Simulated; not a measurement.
Geometry relaxation, with input and output: Si$_{4}$C$_{4}$F (part 1 of 4)

The run: geometry relaxation of Si$_{4}$C$_{4}$F (slab, 9 atoms in the cell). Method and program: DFT PBEsol, scalar-relativistic, plane waves, PAW, spin-polarised.

The structure derives from an entry of the Crystallography Open Database. The input holds or restrains some coordinates. Forces given for the steps count only the free coordinates. It belongs to a series of runs on one base structure; here: F put at a top C site. Figures and captions count atoms from 1; the log counts them from 0 in places.

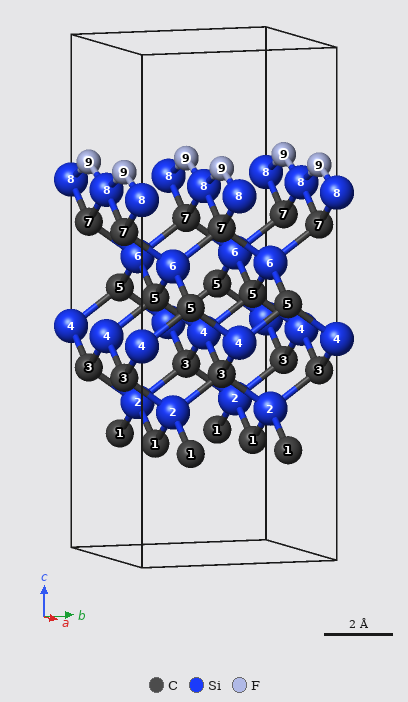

Figure 1. The starting structure (ball-and-stick view of the 2 × 2 repeat of the cell, with the vacuum cut short, seen slightly off an axis; atoms are numbered from 1 in the order of the input). An atom can appear more than once, as a periodic image.

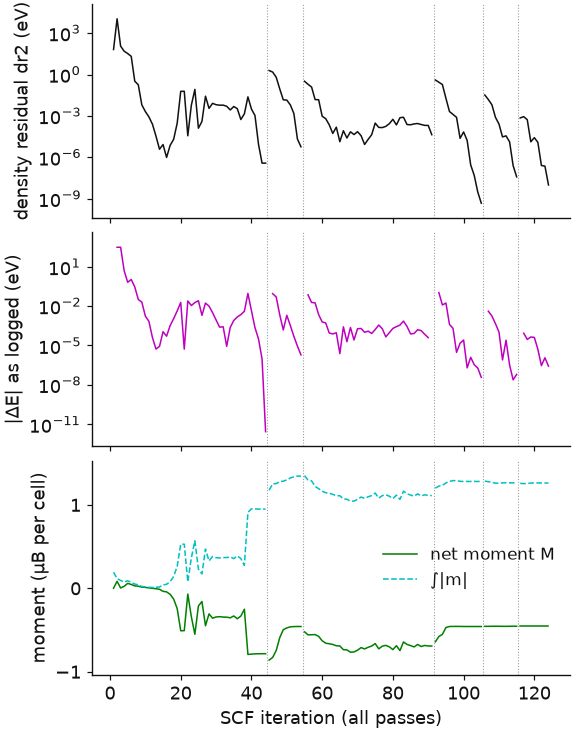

Figure 2. Convergence of the self-consistent field: density residual dr2, size of the energy change and magnetic moment against the SCF iteration. The dotted lines part the SCF passes of the relaxation: geometry steps, rejected trials and re-solves on a re-selected basis. The 6 passes take 9 to 44 iterations each, 124 in all. The net moment goes from 0.0 to −0.5 μB per cell.

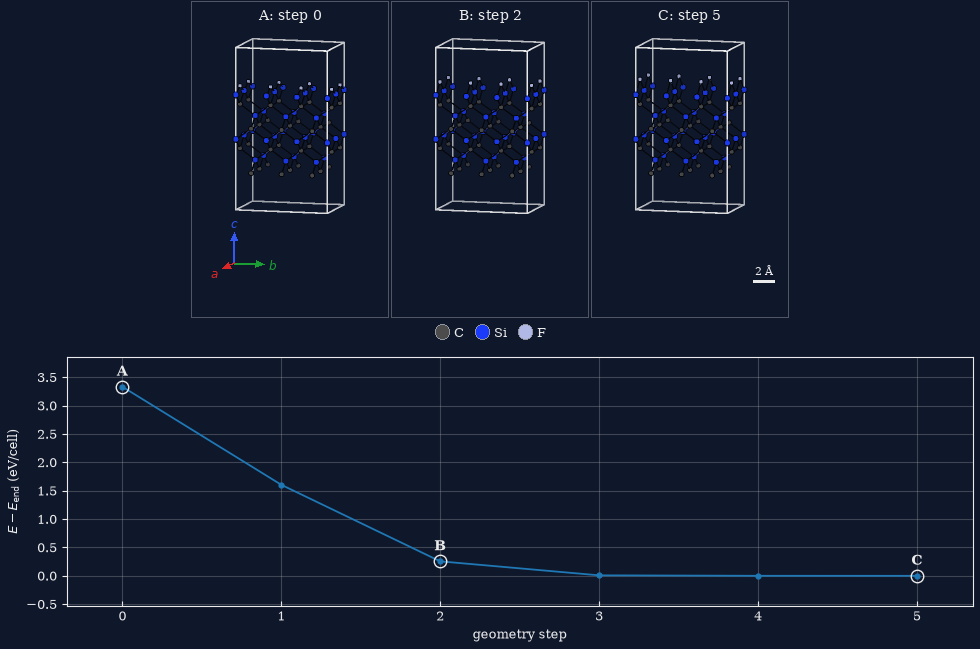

Figure 3. Frames of the restrained relaxation (ball-and-stick view of the 2 × 3 repeat of the cell, with the vacuum cut short, seen slightly off an axis) above the curves, on which the letters mark them (the first geometry is step 0 here and step 1 in the log).

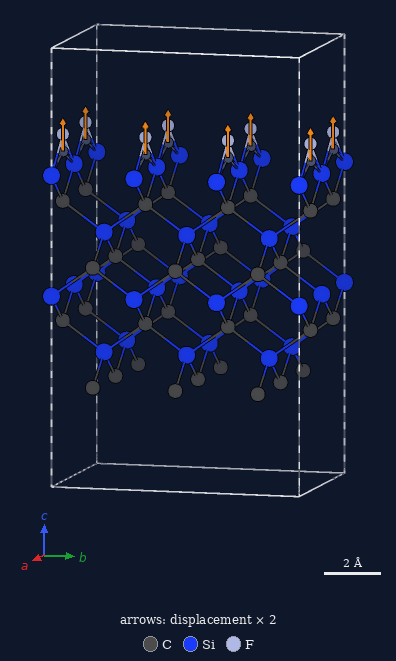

Figure 4. Start (faint) and end (solid) with the displacements as orange arrows, magnified 2 times (ball-and-stick view of the 2 × 3 repeat of the cell, with the vacuum cut short, seen slightly off an axis). Over 5 geometry steps the energy falls by 3.333 eV per cell of the calculation. The largest force component goes from 11 to 0.01 eV/Å. The largest move is that of F9, 0.63 Å. Largest moves by element: F 0.63 Å, Si 0.02 Å, C 0.01 Å. The cell stays as it was. Among the contacts that change: Si8–F9 1.684 → 2.013 Å, C7–Si8 1.898 → 1.914 Å. Among the angles that change: F9–Si8–F9 132.4° → 99.8°, Si8–F9–Si8 132.4° → 99.8°, C7–Si8–F9 59.6° → 76.5°. (Atoms are counted from 1 in the order of the input.)

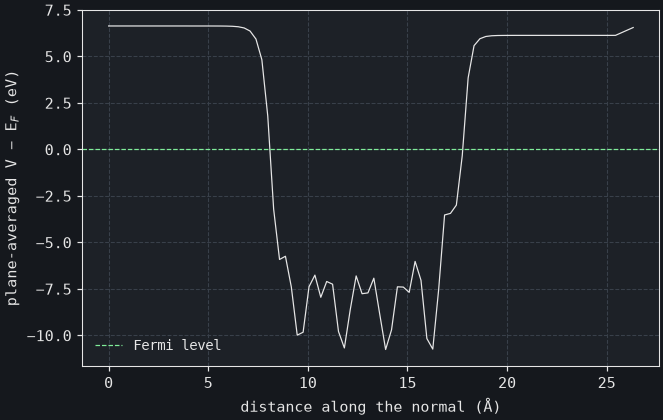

Figure 5. Plane average of the electrostatic potential energy of an electron across the cell, from the Fermi level. The vacuum level lies 6.13 eV above the Fermi level on the upper side and 6.63 eV on the lower.

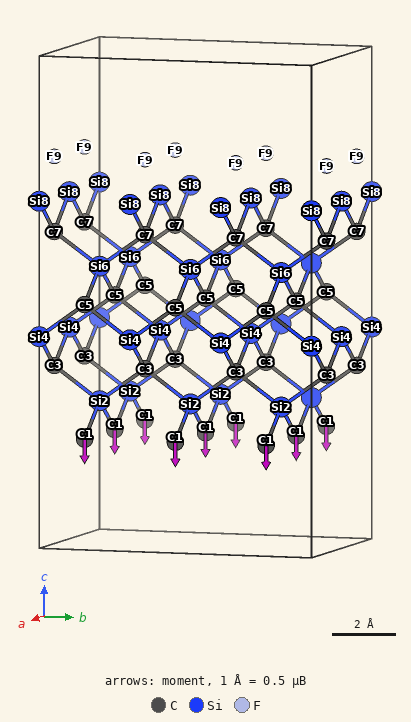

Figure 6. Magnetic moments of the sites as pink arrows (ball-and-stick view of the 2 × 3 repeat of the cell, with the vacuum cut short, seen slightly off an axis; atoms are numbered from 1 in the order of the input); small moments hardly show. The run is collinear, so the axis drawn is arbitrary. Site moments: C1 (−0.41 μB); C7 (0.05 μB); C3 (−0.05 μB); Si8 (0.05 μB). They are counted near the atoms and needn't add up to the moment of the cell.

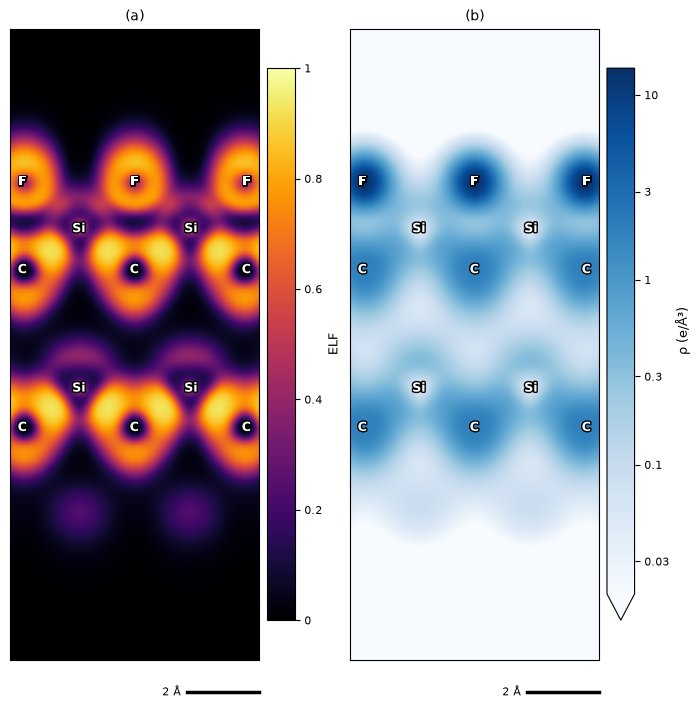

Figure 7. (a) ELF; (b) valence pseudo-density on the (010) plane of the calculation cell, a cut from vacuum to vacuum. The section cuts through C, Si and F sites. Si–C (1.89 Å): ρ is about 0.88 e/Å³ halfway; the ELF peaks at about 0.95 between the atoms (a shared electron pair). Si–F (2.01 Å): ρ at the midpoint is about 0.48 e/Å³; the ELF peaks at about 0.80 between the atoms. The density dies away to nearly zero in the vacuum. The fields are those of the smooth PAW valence density.

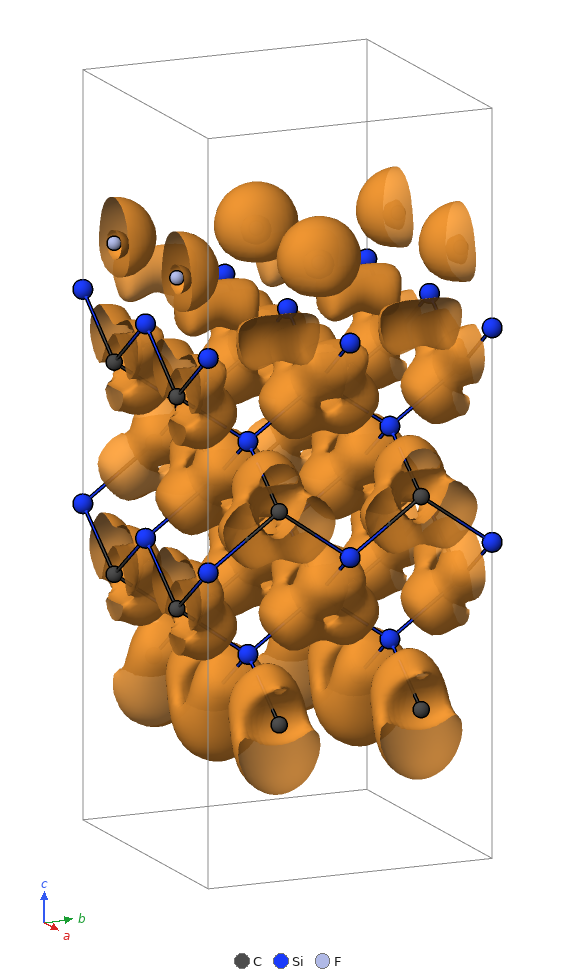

Figure 8. Isosurface of the electron localisation function at 0.7 (orange), seen slightly off an axis. Only the valence region is drawn (cores and ρ < 0.01 e/Å³ removed). Sticks mark near contacts. Along the contacts the grid gives the following. Si–C (1.88 Å): the ELF peaks at about 0.95 between the atoms (localised, shared-pair bonding). Si–F (2.01 Å): the ELF peaks at about 0.80 between the atoms.

The input and output of the run follow.

**Input file**
```yaml
crystal:
  lattice:
    - [3.0806203182, 0.0, 0.0]
    - [0.0, 3.0806203182, 0.0]
    - [0.0, 0.0, 26.6241463104]
  atoms:
    - { symbol: C, position: [0.0, 0.5, 0.3192590629] }
    - { symbol: Si, position: [0.5, 0.5, 0.3601679335] }
    - { symbol: C, position: [0.5, 0.0, 0.4010768042] }
    - { symbol: Si, position: [0.0, 0.0, 0.4419856749] }
    - { symbol: C, position: [0.0, 0.5, 0.4830872637] }
    - { symbol: Si, position: [0.5, 0.5, 0.5238468577] }
    - { symbol: C, position: [0.5, 0.0, 0.564552899] }
    - { symbol: Si, position: [0.0, 0.0, 0.6062020506] }
    - { symbol: F, position: [0.5, 0.0, 0.6317427757], spin: 1.0 }
basis:
  ecutwfc: 420
kpoints:
  mp_grid: { grid: [9, 9, 1] }
hamiltonian:
  xc: pbesol
scf:
  occupations: { method: gaussian, width: 0.05 }
output:
  forces: true
  eigenvalues: true
  populations: true
  write_density: true
  write_potential: true
  elf: true
  volumetric_format: npy
magnetization:
  spin_polarized: true
relax:
  adjacent_minimum: "off"
  f_tol: 0.03
  max_steps: 70
  constraints: [{ sites: [0, 1, 2, 3] }]
efield:
  axis: 3
  dipole_correction: true
  ramp_width: 0.04
```

Run as:
```bash
dft run input.yaml --threads 2 --pin off --max-ram 5120MiB --backend cpu --events-out ev --progress --plain --runs-dir out
```

**What the program printed**
```
Engine: dft, x86_64-unknown-linux-gnu
Pseudopotentials: kind: paw
Pseudopotential: C, paw, valence charge 4, recommended cutoff 420 eV (normal), C.paw
Pseudopotential: Si, paw, valence charge 4, recommended cutoff 420 eV (normal), Si.paw
Pseudopotential: F, paw, valence charge 7, recommended cutoff 420 eV (normal), F.paw
Functional definition: PBEsol
  exchange = pbesol_x
  correlation = pbesol_c
Crystal: 9 atoms, lattice volume = 252.669 Å³
Basis set: ecut = 420 eV, 4985 PW (Γ), exchange–correlation on 48×48×360 points (8 copies of the dense FFT grid, shifted against one another)
Bands: 29, of which v1, the nominal top of the filled ones, is band 20 counted from 1 (19 counted from 0)
Symmetry: 4 space group operations
k-points: 25 of 81
Non-local potential: C, projectors of the file, l = 0: 2, l = 1: 2, l = 2: 1
Non-local potential: Si, projectors of the file, l = 0: 2, l = 1: 2, l = 2: 2
Non-local potential: F, projectors of the file, l = 0: 2, l = 1: 2, l = 2: 1
PAW form: soft (Blöchl's): semilocal exchange-correlation on the pseudo side does not see the compensation charge
PAW frozen core: C, regenerated for the run's functional, and the local potential with it (the file was generated under x = pbe(κ = 0.804, μ = 0.2195149727645171), c = pbe(β = 0.06672455060314922))
PAW frozen core: Si, regenerated for the run's functional, and the local potential with it (the file was generated under x = pbe(κ = 0.804, μ = 0.2195149727645171), c = pbe(β = 0.06672455060314922))
PAW frozen core: F, regenerated for the run's functional, and the local potential with it (the file was generated under x = pbe(κ = 0.804, μ = 0.2195149727645171), c = pbe(β = 0.06672455060314922))
PAW one-centre angular grid: C, 110 points (default); XC on 64 Gauss nodes
PAW one-centre angular grid: Si, 110 points (default); XC on 64 Gauss nodes
PAW one-centre angular grid: F, 110 points (default); XC on 64 Gauss nodes
Initial density: superposition of atomic densities (neutral atoms: chi_scale 0, normalization atom)
Starting moments: Σ|m| = 1 μB on 1 of 9 sites
Initial wavefunctions: pseudopotential atomic-orbital guess
Functional: x = pbesol(κ = 0.804, μ = 0.12345679012345678), c = pbesol(β = 0.046)
```

Time and hardware: the PBEsol relaxation behind this (9 atoms in its input) took 4 min on 2 threads of Intel Xeon 6975P-C (Granite Rapids), with a peak memory of 1 GiB. The host was shared, so the time is rough. The program was a development build.
